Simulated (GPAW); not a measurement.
# Collinear magnetic orders of CeAl with GPAW

Does CeAl prefer parallel or opposed moments, or none?

Main program and level: GPAW 26.7.0; PBE; plane waves with GPAW's PAW setups, scalar-relativistic.

## Step 1: The structure

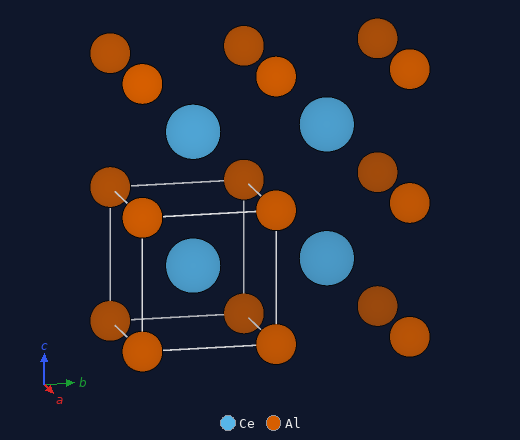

The starting structure, seen slightly off an axis (cerium blue, aluminium orange). 1×2×2 cells are drawn. Some periodic images of atoms are drawn too.

The cell comes from a database of computed structures and need not be the stable phase.

## Step 2: Run 1 (ferro +)

Parallel moments need no larger cell; this start tests for a ferromagnetic state only.

The input, order1.py:

```python
import json
import numpy as np
from ase import Atoms
from ase.parallel import paropen, parprint
from gpaw import GPAW

atoms = Atoms(['Ce', 'Al'],
    cell=[[3.673359, 0.0, 0.0],
         [0.0, 3.673359, 0.0],
         [0.0, 0.0, 3.673359]],
    scaled_positions=[[0.5, 0.5, 0.5],
         [0.0, 0.0, 0.0]],
    pbc=True,
    magmoms=[1.0, 0.0])
atoms.calc = GPAW(mode={'name': 'pw', 'ecut': 700},
    xc='PBE',
    kpts={'size': (8, 8, 8), 'gamma': True},
    occupations={'name': 'fermi-dirac', 'width': 0.05},
    convergence={'density': 1e-05, 'energy': 1e-05},
    maxiter=200,
    symmetry={'tolerance': 1e-4},
    txt='order1.txt')
e = atoms.get_potential_energy(force_consistent=True)
res = {'free_energy': e, 'energy_sigma0': atoms.get_potential_energy(), 'fermi_energy': atoms.calc.get_fermi_level()}
res['moments'] = atoms.get_magnetic_moments().tolist()
res['total'] = atoms.get_magnetic_moment()
parprint('site moments (muB):', np.round(res['moments'], 3))
parprint(f"total moment: {res['total']:.3f} muB")
parprint(f'free energy: {e:.6f} eV')
atoms.calc.write('order1.gpw')
with paropen('results.json', 'w') as f:
    json.dump(res, f)
```

Command:

```console
> OMP_NUM_THREADS=1 python3 order1.py > order1.log
```

Log:

```text
site moments (muB): [0.596 0.002]
total moment: 0.771 muB
free energy: -9.973009 eV

--- order1.txt ---
Input parameters:
  mode=PW(ecut=700),
  convergence={'density': 1e-05, 'energy': 1e-05},
  kpts=MonkhorstPack(size=(8, 8, 8), gamma=True),
  maxiter=200,
  occupations=Occupations(name='fermi-dirac', width=0.05),
  symmetry=Symmetry(tolerance=0.0001),
  xc=XC(name='PBE')

Diagonalizing LCAO Hamiltonian
Converting LCAO to pw mode
   .--------.
  /|        |
 * |        |
 | |        |
 | |  Ce    |
 | .--------.
 |/        /
 Al-------*

Atoms  # Å, Bohr magnetons
|   | symbol |        x |        y |        z |    initial magnetic moments |
|---|--------|----------|----------|----------|-----------------------------|
| 0 |     Ce | 1.836680 | 1.836680 | 1.836680 | ( 0.0000,  0.0000,  1.0000) |
| 1 |     Al | 0.000000 | 0.000000 | 0.000000 | ( 0.0000,  0.0000,  0.0000) |

Unit cell  # Å
| periodic |        x |        y |        z |  lengths |    angles |
|----------|----------|----------|----------|----------|-----------|
|      yes | 3.673359 | 0.000000 | 0.000000 | 3.673359 | 90.000000 |
|      yes | 0.000000 | 3.673359 | 0.000000 | 3.673359 | 90.000000 |
|      yes | 0.000000 | 0.000000 | 3.673359 | 3.673359 | 90.000000 |

Number of symmetries: 48

BZ-sampling:
  Number of BZ points: 512
  Number of IBZ points: 35

  Monkhorst-Pack size: [8, 8, 8]
  Monkhorst-Pack shift: [0.0625, 0.0625, 0.0625]

K-points  # in reciprocal-cell coordinates
|     |                                coordinates |     weight |
|-----|--------------------------------------------|------------|
|   0 | (  0.00000000,   0.00000000,   0.00000000) | 0.00195312 |
|   1 | (  0.12500000,   0.00000000,   0.00000000) | 0.01171875 |
|   2 | (  0.12500000,   0.12500000,   0.00000000) | 0.02343750 |
|   3 | (  0.12500000,   0.12500000,   0.12500000) | 0.01562500 |
|   4 | (  0.25000000,   0.00000000,   0.00000000) | 0.01171875 |
|   5 | (  0.25000000,   0.12500000,   0.00000000) | 0.04687500 |
|   6 | (  0.25000000,   0.12500000,   0.12500000) | 0.04687500 |
|   7 | (  0.25000000,   0.25000000,   0.00000000) | 0.02343750 |
|   8 | (  0.25000000,   0.25000000,   0.12500000) | 0.04687500 |
|   9 | (  0.25000000,   0.25000000,   0.25000000) | 0.01562500 |
| ... |                                            |            |
|  34 | (  0.50000000,   0.50000000,   0.50000000) | 0.00195312 |

Plane wave coefficients: 2176
Cutoff: 700.0 eV

Spin-components: 2 (collinear spins)
Bands:           14
Projectors:      13
Spin-degeneracy: 1
Datatype:        complex128

Parallelization:
  kpt:    1
  domain: 1
  band:   1

Density:
  Valence electrons: 15.0
  Components: 2
  Grid points: [24 24 24]
  Charge: 0.0  # |e|

Potential:
  Grid points: [24 24 24]

species:
  Ce:
    name:    Cerium
    Z:       58.0
    valence: 12
    core:    46
    charge:  0.0  # [|e|]
    compensation charges:
      type: gauss
      rc: 0.35  # [Å]
      lmax: 2
    cutoffs:
      filter: 1.17  # [Å]
      core: 2.14  # [Å]
    projectors
    | kind |    occ | energy [eV] | rcut [Å] |
    |------|--------|-------------|----------|
    |   5s |  2.000 |     -40.589 |    1.164 |
    |   6s |  2.000 |      -3.745 |    1.164 |
    |   5p |  6.000 |     -23.225 |    1.164 |
    |   6p |  0.000 |      -1.348 |    1.164 |
    |   5d |  1.000 |      -3.058 |    1.164 |
    |   4f |  1.000 |      -5.376 |    1.164 |
    |    d |        |      24.153 |    1.164 |
    |    f |        |      21.835 |    1.164 |

    Using partial waves for Ce as LCAO basis

  Al:
    name:    Aluminium
    Z:       13.0
    valence: 3
    core:    10
    charge:  0.0  # [|e|]
    compensation charges:
      type: gauss
      rc: 0.34  # [Å]
      lmax: 2
    cutoffs:
      filter: 1.91  # [Å]
      core: 2.36  # [Å]
    projectors
    | kind |    occ | energy [eV] | rcut [Å] |
    |------|--------|-------------|----------|
    |   3s |  2.000 |      -7.753 |    1.085 |
    |   3p |  1.000 |      -2.712 |    1.085 |
    |    s |        |      19.459 |    1.085 |
    |    p |        |      24.499 |    1.085 |
    |    d |        |       0.000 |    1.085 |

    Using partial waves for Al as LCAO basis

Reference energy: -247707.745930  # eV

eigensolver:
  PPCG
  Converge bands: occupied
  niter=2

density mixing:
  MSR1-Mixer
  Pratt-step length: 0.05
  Maximum mixing coefficient: 0.75
  Old densities: 10
  SVD Regularization: 0.005
  Good broyden scale: 1.0
  Trust region scale: 1.0
  Backstep threshold: 4.0
  History deletion threshold: 6.0
  Fourier metric: weight=20.0, sigma=0.015

occupation numbers:
  Fermi-Dirac:
    width: 0.0500  # eV

poisson solver:
  ecut: 5600.0  # eV

xc functional:
  name: PBE with 2 nearest neighbor stencil

convergence criteria:
- Maximum integral of absolute [dens]ity change: 1e-05 electrons / valence electron
- Maximum [total energy] change in last 3 cyles: 1e-05 eV / valence electron
- Maximum integral of absolute [eigenst]ate change: 4e-08 eV^2 / valence electron
maximum number of iterations: 200

SCF iterations
|iter     |      energy | eigst |  dens |  magmom |
|---------|-------------|-------|-------|---------|
|iter:   1|       0s |  -15.855580 | -0.56 |       |  +0.9992|
|iter:   2|       3s |   -9.993931 | -0.27 | -0.15 |  +1.1881|
|iter:   3|       6s |   -9.907243 | -0.83 | -0.94 |  +1.1762|
|iter:   4|       9s |   -9.999084 | -0.57 | -1.08 |  +1.0883|
|iter:   5|      12s |  -10.226749 | -0.70 | -1.11 |  +0.9374|
|iter:   6|      15s |  -10.038162 | -1.18 | -1.01 |  +0.8906|
|iter:   7|      18s |   -9.935380 | -1.29 | -1.18 |  +0.8966|
|iter:   8|      21s |   -9.942272 | -1.95 | -1.90 |  +0.8651|
|iter:   9|      24s |   -9.949376 | -2.55 | -1.94 |  +0.8403|
|iter:  10|      27s |   -9.943534 | -2.93 | -1.81 |  +0.8362|
|iter:  11|      29s |   -9.945417 | -3.12 | -2.24 |  +0.8384|
|iter:  12|      32s |   -9.943069 | -3.22 | -2.08 |  +0.8203|
|iter:  13|      35s |   -9.944401 | -3.14 | -2.49 |  +0.7893|
|iter:  14|      38s |   -9.943628 | -4.06 | -2.44 |  +0.7839|
|iter:  15|      41s |   -9.943443 | -4.03 | -2.93 |  +0.7769|
|iter:  16|      44s |   -9.943520 | -4.87 | -3.14 |  +0.7730|
|iter:  17|      47s |   -9.943547c| -5.32 | -3.54 |  +0.7711|
|iter:  18|      50s |   -9.943547c| -5.83 | -4.11 |  +0.7708|
|iter:  19|      53s |   -9.943545c| -6.21 | -4.50 |  +0.7709|
|iter:  20|      55s |   -9.943543c| -6.50 | -4.88 |  +0.7709|
|iter:  21|      57s |   -9.943544c| -6.69 | -5.54c|  +0.7709|
|iter:  22|      58s |   -9.943544c| -6.89 | -5.67c|  +0.7709|
|iter:  23|      60s |   -9.943545c| -6.96 | -6.03c|  +0.7709|
|iter:  24|      61s |   -9.943545c| -7.08 | -6.29c|  +0.7709|
|iter:  25|      63s |   -9.943545c| -7.15 | -6.36c|  +0.7709|
|iter:  26|      65s |   -9.943545c| -7.25 | -6.50c|  +0.7709|
|iter:  27|      66s |   -9.943545c| -7.32 | -6.66c|  +0.7709|
|iter:  28|      68s |   -9.943545c| -7.42c| -6.65c|  +0.7709|

Converged in 28 steps
Energy contributions relative to reference atoms: (reference = -247707.745930)

Energy contributions:
  Kinetic:           0.433920
  Coulomb:           1.695149
  Zero:              0.088416
  External:          0.000000
  Xc:              -12.131566
  Entropy:          -0.058928
  Spinorbit:         0.000000
  ----------------------------
  Free energy:      -9.973009
  Extrapolated:     -9.943545

dipole moment: (-6.319135, -6.319135, -6.319135)  # |e|*Ang

Total magnetic moment: (0.000000, 0.000000, 0.770940)

Local magnetic moments
|        x |        y |        z |
|----------|----------|----------|
| 0.000000 | 0.000000 | 0.595609 |  # Ce   0
| 0.000000 | 0.000000 | 0.002283 |  # Al   1

Fermi level: 9.398
Eigenvalues  # (at kpt = [0.000, 0.000, 0.000])
| band index |      eig [eV] | occ [0-1] |      eig [eV] | occ [0-1] |
|------------|---------------|-----------|---------------|-----------|
|          0 |       -25.457 |     1.000 |       -25.136 |     1.000 |
|          1 |        -7.884 |     1.000 |        -7.616 |     1.000 |
|          2 |        -7.884 |     1.000 |        -7.616 |     1.000 |
|          3 |        -7.884 |     1.000 |        -7.616 |     1.000 |
|          4 |         2.401 |     1.000 |         2.472 |     1.000 |
|          5 |         8.170 |     1.000 |         8.392 |     1.000 |
|          6 |         8.170 |     1.000 |         8.392 |     1.000 |
|          7 |         9.506 |     0.103 |         9.883 |     0.000 |
|          8 |         9.506 |     0.103 |         9.883 |     0.000 |
|          9 |         9.506 |     0.103 |         9.883 |     0.000 |
|         10 |         9.596 |     0.019 |         9.989 |     0.000 |
|         11 |         9.596 |     0.019 |         9.989 |     0.000 |
|         12 |         9.596 |     0.019 |         9.989 |     0.000 |
|         13 |         9.801 |     0.000 |        10.216 |     0.000 |

No gap
No difference between direct/indirect transitions
```

It took 74 s on 1 MPI rank of Arm Neoverse V2, shared host; peak memory 0.23 GiB.

Spin moment in the augmentation sphere by atom:

```tsv
atom	spin moment in the augmentation sphere (μB)
Ce1	0.596
Al2	0.002
```

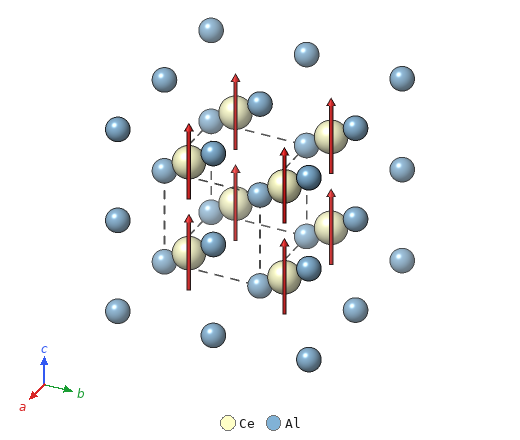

Spin moment in the augmentation sphere as arrows, the longest 0.596 μB. Up and down stand for the sign. Arrows give size and sign along the axis of quantisation, drawn up and down the page. 2×2×2 cells are drawn. Some periodic images of atoms are drawn too.

Read from the output:

- magnetization: 0.7709 μB
- final state: ferromagnetic

After 28 cycles the largest moment stands at 0.596 μB.

## Step 3: Start 2: antiferro q=(1/2,1/2,1/2) +-

Reversing part of the moments tests the sign of the couplings between them.

This order needs a doubled cell of 4 atoms. Its mesh is chosen so that both cells sample the same points.

The input, order2.py:

```python
import json
import numpy as np
from ase import Atoms
from ase.parallel import paropen, parprint
from gpaw import GPAW

atoms = Atoms(['Ce', 'Ce', 'Al', 'Al'],
    cell=[[7.346718, 0.0, 0.0],
         [3.673359, 3.673359, 0.0],
         [3.673359, 0.0, 3.673359]],
    scaled_positions=[[0.75, 0.5, 0.5],
         [0.25, 0.5, 0.5],
         [0.0, 0.0, 0.0],
         [0.5, 0.0, 0.0]],
    pbc=True,
    magmoms=[1.0, -1.0, 0.0, 0.0])
atoms.calc = GPAW(mode={'name': 'pw', 'ecut': 700},
    xc='PBE',
    kpts={'size': (4, 8, 8), 'gamma': True},
    occupations={'name': 'fermi-dirac', 'width': 0.05},
    convergence={'density': 1e-05, 'energy': 1e-05},
    maxiter=200,
    symmetry={'tolerance': 1e-4},
    txt='order2.txt')
e = atoms.get_potential_energy(force_consistent=True)
res = {'free_energy': e, 'energy_sigma0': atoms.get_potential_energy(), 'fermi_energy': atoms.calc.get_fermi_level()}
res['moments'] = atoms.get_magnetic_moments().tolist()
res['total'] = atoms.get_magnetic_moment()
parprint('site moments (muB):', np.round(res['moments'], 3))
parprint(f"total moment: {res['total']:.3f} muB")
parprint(f'free energy: {e:.6f} eV')
atoms.calc.write('order2.gpw')
with paropen('results.json', 'w') as f:
    json.dump(res, f)
```

Command:

```console
> OMP_NUM_THREADS=1 python3 order2.py > order2.log
```

Log:

```text
UserWarning: Initial realspace grid (45,32,32) inconsistent with symmetries.
UserWarning: Using symmetrized grid: (45,45,45).

--- order2.txt ---
Input parameters:
  mode=PW(ecut=700),
  convergence={'density': 1e-05, 'energy': 1e-05},
  kpts=MonkhorstPack(size=(4, 8, 8), gamma=True),
  maxiter=200,
  occupations=Occupations(name='fermi-dirac', width=0.05),
  symmetry=Symmetry(tolerance=0.0001),
  xc=XC(name='PBE')

Diagonalizing LCAO Hamiltonian
Converting LCAO to pw mode

                      Ce       Ce

       Al       Al

Atoms  # Å, Bohr magnetons
|   | symbol |        x |        y |        z |    initial magnetic moments |
|---|--------|----------|----------|----------|-----------------------------|
| 0 |     Ce | 9.183397 | 1.836680 | 1.836680 | ( 0.0000,  0.0000,  1.0000) |
| 1 |     Ce | 5.510039 | 1.836680 | 1.836680 | ( 0.0000,  0.0000, -1.0000) |
| 2 |     Al | 0.000000 | 0.000000 | 0.000000 | ( 0.0000,  0.0000,  0.0000) |
| 3 |     Al | 3.673359 | 0.000000 | 0.000000 | ( 0.0000,  0.0000,  0.0000) |

Number of symmetries: 8

BZ-sampling:
  Number of BZ points: 256
  Number of IBZ points: 39

  Monkhorst-Pack size: [4, 8, 8]
  Monkhorst-Pack shift: [0.125, 0.0625, 0.0625]

Plane wave coefficients: 4279
Cutoff: 700.0 eV

Spin-components: 2 (collinear spins)
Bands:           22
Projectors:      26
Spin-degeneracy: 1
Datatype:        complex128

Parallelization:
  kpt:    1
  domain: 1
  band:   1

Density:
  Valence electrons: 30.0
  Components: 2
  Grid points: [45 45 45]
  Charge: 0.0  # |e|

Potential:
  Grid points: [45 45 45]

[... setups left out ...]
Reference energy: -495415.491859  # eV

convergence criteria:
- Maximum integral of absolute [dens]ity change: 1e-05 electrons / valence electron
- Maximum [total energy] change in last 3 cyles: 1e-05 eV / valence electron
- Maximum integral of absolute [eigenst]ate change: 4e-08 eV^2 / valence electron
maximum number of iterations: 200

SCF iterations
|iter     |      energy | eigst |  dens |  magmom |
|---------|-------------|-------|-------|---------|
|iter:   1|       0s |  -31.663298 | -0.33 |       |  +0.0000|
|iter:   2|      27s |  -17.443887 | +0.45 | -0.16 |  -0.0000|
|iter:   3|      54s |  -17.811937 | +0.68 | -0.61 |  -0.0000|
|iter:   4|      81s |  -19.683574 | +0.18 | -1.05 |  -0.0000|
|iter:   5|     108s |  -19.623366 | -0.21 | -1.03 |  +0.0000|
|iter:   6|     135s |  -19.958056 | -0.42 | -1.37 |  -0.0000|
[...]
|iter:  10|     243s |  -19.808610 | -1.37 | -1.44 |  -0.0024|
|iter:  11|     270s |  -19.843744 | -1.65 | -1.89 |  +0.0038|
|iter:  12|     297s |  -19.813350 | -1.80 | -1.61 |  -0.0013|
|iter:  13|     324s |  -19.822570 | -1.86 | -2.23 |  +0.0007|
```

Run time: 6.2 min. Hardware: 1 MPI rank; peak memory 0.54 GiB.

The run was cut off at its time limit.

It was cut off while still iterating. More time helps where the residual falls; where it has stalled, the mixing must change.

## Step 4: Order 3, typed as antiferro q=(0,1/2,1/2) +-

Another pattern of signs weighs the neighbour shells otherwise.

The cell is doubled to 4 atoms to hold this order. Its mesh is chosen so that both cells sample the same points.

The input, order3.py:

```python
import json
import numpy as np
from ase import Atoms
from ase.parallel import paropen, parprint
from gpaw import GPAW

atoms = Atoms(['Ce', 'Ce', 'Al', 'Al'],
    cell=[[3.673359, 0.0, 0.0],
         [0.0, 7.346718, 0.0],
         [0.0, 3.673359, 3.673359]],
    scaled_positions=[[0.5, 0.0, 0.5],
         [0.5, 0.5, 0.5],
         [0.0, 0.0, 0.0],
         [0.0, 0.5, 0.0]],
    pbc=True,
    magmoms=[1.0, -1.0, 0.0, 0.0])
atoms.calc = GPAW(mode={'name': 'pw', 'ecut': 700},
    xc='PBE',
    kpts={'size': (8, 4, 8), 'gamma': True},
    occupations={'name': 'fermi-dirac', 'width': 0.05},
    convergence={'density': 1e-05, 'energy': 1e-05},
    maxiter=200,
    symmetry={'tolerance': 1e-4},
    txt='order3.txt')
e = atoms.get_potential_energy(force_consistent=True)
res = {'free_energy': e, 'energy_sigma0': atoms.get_potential_energy(), 'fermi_energy': atoms.calc.get_fermi_level()}
res['moments'] = atoms.get_magnetic_moments().tolist()
res['total'] = atoms.get_magnetic_moment()
parprint('site moments (muB):', np.round(res['moments'], 3))
parprint(f"total moment: {res['total']:.3f} muB")
parprint(f'free energy: {e:.6f} eV')
atoms.calc.write('order3.gpw')
with paropen('results.json', 'w') as f:
    json.dump(res, f)
```

Command:

```console
> OMP_NUM_THREADS=1 python3 order3.py > order3.log
```

Log:

```text
Input parameters:
  mode=PW(ecut=700),
  convergence={'density': 1e-05, 'energy': 1e-05},
  kpts=MonkhorstPack(size=(8, 4, 8), gamma=True),
  maxiter=200,
  occupations=Occupations(name='fermi-dirac', width=0.05),
  symmetry=Symmetry(tolerance=0.0001),
  xc=XC(name='PBE')

Diagonalizing LCAO Hamiltonian
Converting LCAO to pw mode

               Ce

             Ce
         Al

       Al

Atoms  # Å, Bohr magnetons
|   | symbol |        x |        y |        z |    initial magnetic moments |
|---|--------|----------|----------|----------|-----------------------------|
[...]
|---------|-------------|-------|-------|---------|
|iter:   1|       0s |  -31.687575 | -0.16 |       |  +0.0000|
|iter:   2|      24s |  -17.473597 | +0.45 | -0.16 |  -0.0000|
|iter:   3|      49s |  -17.919573 | +0.71 | -0.60 |  +0.0004|
|iter:   4|      74s |  -19.796694 | +0.18 | -1.04 |  -0.0021|
|iter:   5|      99s |  -19.914450 | -0.18 | -1.04 |  +0.0230|
|iter:   6|     124s |  -19.788633 | -0.70 | -0.92 |  -0.0041|
[...]
|iter:  14|     323s |  -19.847182 | -2.39 | -2.16 |  +0.0190|
|iter:  15|     348s |  -19.849762 | -2.66 | -2.45 |  +0.0176|
|iter:  16|     373s |  -19.850287 | -3.14 | -2.47 |  +0.0155|
|iter:  17|     397s |  -19.850935 | -2.86 | -2.57 |  +0.0120|
```

Run time: 7.4 min. Hardware: 1 MPI rank; peak memory 0.63 GiB.

The run was cut off at its time limit.

It was cut off while still iterating. More time helps where the residual falls; where it has stalled, the mixing must change.

## Step 5: Start 4: antiferro q=(0,0,1/2) +-

An opposed order shows whether the pairs that it reverses prefer unlike signs.

The cell is doubled to 4 atoms to hold this order. Its mesh is chosen so that both cells sample the same points.

order4.py is the script of step 4 with these lines changed:

```diff
@@ -8,8 +8,8 @@
     cell=[[3.673359, 0.0, 0.0],
-         [0.0, 7.346718, 0.0],
-         [0.0, 3.673359, 3.673359]],
-    scaled_positions=[[0.5, 0.0, 0.5],
-         [0.5, 0.5, 0.5],
+         [0.0, 3.673359, 0.0],
+         [0.0, 0.0, 7.346718]],
+    scaled_positions=[[0.5, 0.5, 0.25],
+         [0.5, 0.5, 0.75],
          [0.0, 0.0, 0.0],
-         [0.0, 0.5, 0.0]],
+         [0.0, 0.0, 0.5]],
     pbc=True,
@@ -18,3 +18,3 @@
     xc='PBE',
-    kpts={'size': (8, 4, 8), 'gamma': True},
+    kpts={'size': (8, 8, 4), 'gamma': True},
     occupations={'name': 'fermi-dirac', 'width': 0.05},
@@ -23,3 +23,3 @@
     symmetry={'tolerance': 1e-4},
-    txt='order3.txt')
+    txt='order4.txt')
 e = atoms.get_potential_energy(force_consistent=True)
@@ -31,3 +31,3 @@
 parprint(f'free energy: {e:.6f} eV')
-atoms.calc.write('order3.gpw')
+atoms.calc.write('order4.gpw')
 with paropen('results.json', 'w') as f:
```

Command:

```console
> OMP_NUM_THREADS=1 python3 order4.py > order4.log
```

Log:

```text
Input parameters:
  mode=PW(ecut=700),
  convergence={'density': 1e-05, 'energy': 1e-05},
  kpts=MonkhorstPack(size=(8, 8, 4), gamma=True),
  maxiter=200,
  occupations=Occupations(name='fermi-dirac', width=0.05),
  symmetry=Symmetry(tolerance=0.0001),
  xc=XC(name='PBE')

Diagonalizing LCAO Hamiltonian
Converting LCAO to pw mode
   .--------.
  /|        |
 * |        |
 | |  Ce    |
 | |        |
 | |        |
 | |        |
 Al|        |
 | |  Ce    |
 | .--------.
 |/        /
 Al-------*

Atoms  # Å, Bohr magnetons
[...]
[... 27 iterations left out ...]
|iter:  38|     432s |  -19.880052c| -4.79 | -3.16 |  -0.0039|
|iter:  39|     444s |  -19.880131c| -5.30 | -3.00 |  -0.0037|
|iter:  40|     456s |  -19.880186c| -5.43 | -3.30 |  -0.0037|
|iter:  41|     467s |  -19.880507 | -3.88 | -3.45 |  -0.0030|
|iter:  42|     479s |  -19.880544 | -4.25 | -3.28 |  -0.0020|
|iter:  43|     491s |  -19.880512c| -4.09 | -3.38 |  -0.0004|
|iter:  44|     503s |  -19.880494c| -4.59 | -3.65 |  +0.0001|
|iter:  45|     514s |  -19.880493c| -4.60 | -3.57 |  -0.0001|
|iter:  46|     526s |  -19.880498c| -4.87 | -3.71 |  -0.0009|
|iter:  47|     538s |  -19.880511c| -5.13 | -3.95 |  -0.0013|
```

Elapsed: 9.4 min, on 1 MPI rank; peak memory 0.41 GiB.

The run was cut off at its time limit.

It was cut off while still iterating. More time helps where the residual falls; where it has stalled, the mixing must change.

(Continued in part 2 of 2.)

[Logs and program files are shortened in this print: banners, set-up blocks, solver, clock and traceback lines can be left out without a mark of their own.]

[Logs are printed without paths, hosts, clocks, repeated set-up lines and the standing remarks that a program may print on its own settings, such as how far it seeks lower states.]

[Hosts, paths, dates, database ids (printed as entryN), source tags and the programs' standing remarks are cut or masked in the printed files.]

[Where a cell is said to come from a database of computed structures, the database is the Materials Project.]
